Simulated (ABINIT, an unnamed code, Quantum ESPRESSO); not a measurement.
# One crystal, three programs: phonons of Ir

Iridium (Ir), cubic, space group Fm3̄m (No. 225). All runs use LDA. The cells differ a little: a = 3.808 Å (ABINIT), a = 3.810 Å (unnamed code) and a = 3.803 Å (Quantum ESPRESSO).

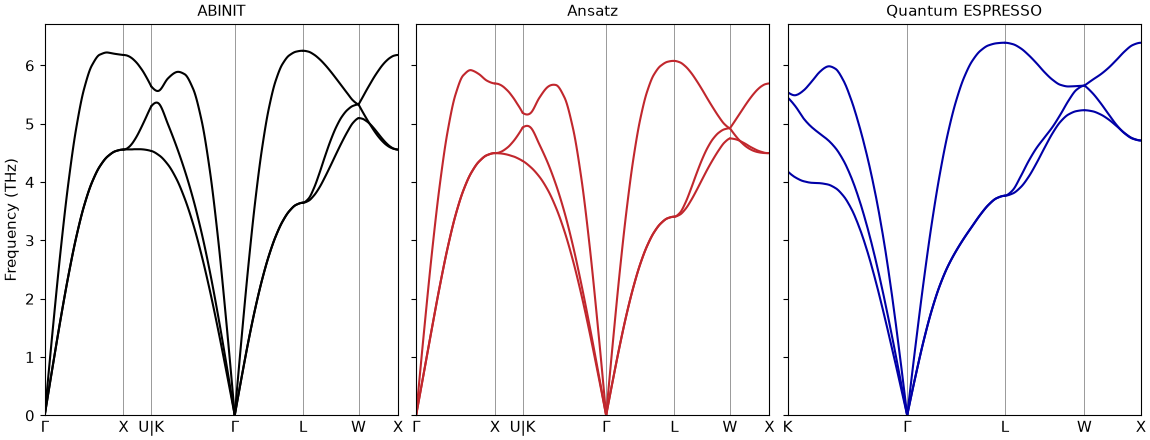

| branch at L | ABINIT (THz) | unnamed code (THz) | Quantum ESPRESSO (THz) |
| --- | --- | --- | --- |
| 1 | 3.65 | 3.41 | 3.77 |
| 2 | 3.65 | 3.41 | 3.77 |
| 3 | 6.25 | 6.08 | 6.39 |

The programs don't agree on all branches. The largest difference at the labelled points that lie on all the meshes is 0.70 THz, at X between the unnamed code and Quantum ESPRESSO: 10.9 % of the highest frequency. Besides the program, at least the smearing, the cutoffs, the k-point meshes and the mesh or supercell behind the force constants differ between the runs. At points that aren't on all the meshes interpolation adds differences of its own. The plot alone doesn't tell which run is closer to the truth.

Values given without a source come from calculations.

Measured cost of this study's runs, whether or not they are used above (LDA, Ir, 1 atom), on shared hosts:

| program | run | k-mesh | cutoff | q-mesh | hardware | wall time |
| --- | --- | --- | --- | --- | --- | --- |
| unnamed code | DFPT phonons | 16×16×16 | 816.3 eV | 4×4×4 | 8 threads of AMD EPYC 9B14 (Zen 4) | 42 s |

Each time is that of one step. Some steps read the files of earlier runs, which need not all be listed here.

[This study's Quantum ESPRESSO runs used version 7.5.]
